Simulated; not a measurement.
# CaC₂: the ⁴³Ca central transition at 11.7 and 23.5 T

CaC₂ (space group I4/mmm, No. 139). The field gradients at the nuclei come from a PBE calculation by the program. ⁴³Ca has spin 7/2. Drawn is its central transition under fast spinning, to second order in the quadrupolar coupling, with 1.1 ppm of broadening; dotted lines mark the isotropic shift.

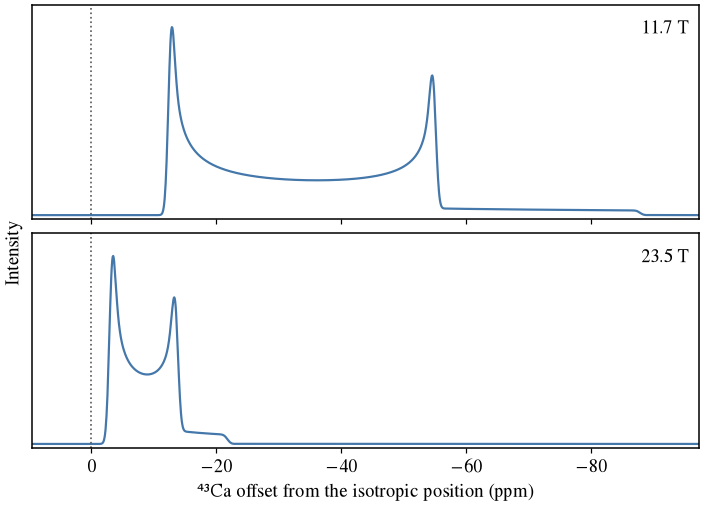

| site | neighbours | atoms in the computed cell | C_Q (MHz) | η |
| --- | --- | --- | --- | --- |
| Ca | ten C at 2.57 to 2.81 Å | 1 | 3.94 | 0.00 |

The steps and horns of the line aren't separate sites; they belong to crystallites turned differently against the field. The second-order effect pulls the line to the right of its isotropic position, the centre of gravity of Ca by 35.1 ppm at 11.7 T and by 8.7 ppm at 23.5 T. In ppm it falls with the square of the field, so the width shrinks by the same factor, 4.0. The structure is taken as given: this run doesn't tell whether it is the form that the compound takes at room conditions.

Run time: 1.2 s on 2 threads of Arm Neoverse V2, shared host (SCF and fields at the nuclei, PBE, CaC2, 3 atoms, k-mesh 9×9×9, cutoff 420 eV).
